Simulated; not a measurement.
# Reflectivity of BaTiO₃

BaTiO₃, tetragonal, space group P4/mmm (No. 123); a = 4.000 Å and c = 4.018 Å. The run used PBE, from independent transitions between the bands, on a mesh of 8 × 8 × 8 k-points, with Gaussian lines of 0.33 eV full width. The curve follows from the dielectric function for the field along the optic axis.

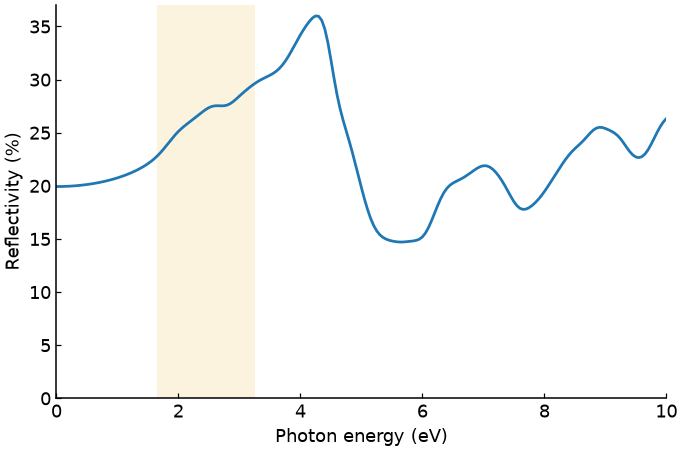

At normal incidence a surface in air reflects 20.7 % of light of 1.0 eV. In the range shown reflectivity peaks at 4.2 eV with 36 %. Visible light is shaded.

Small bumps, above all near the onset, can be left over from the k-mesh. Excitons are missing, so measured absorption is stronger near its onset. Local fields are left out too. PBE as a rule gives too small a gap, so direct absorption probably starts at a higher energy in the real crystal. Real tetragonal BaTiO₃ is polar, with its small metal atom off the centre; this cell keeps that atom in the centre.

Values given without a source come from calculations.

Cost of the run (SCF and optical response, PBE, BaTiO3, 5 atoms, k-mesh 6×6×6, cutoff 420 eV, dense mesh 8×8×8): 22 s of wall time on 4 threads of Arm Neoverse V2, shared host.
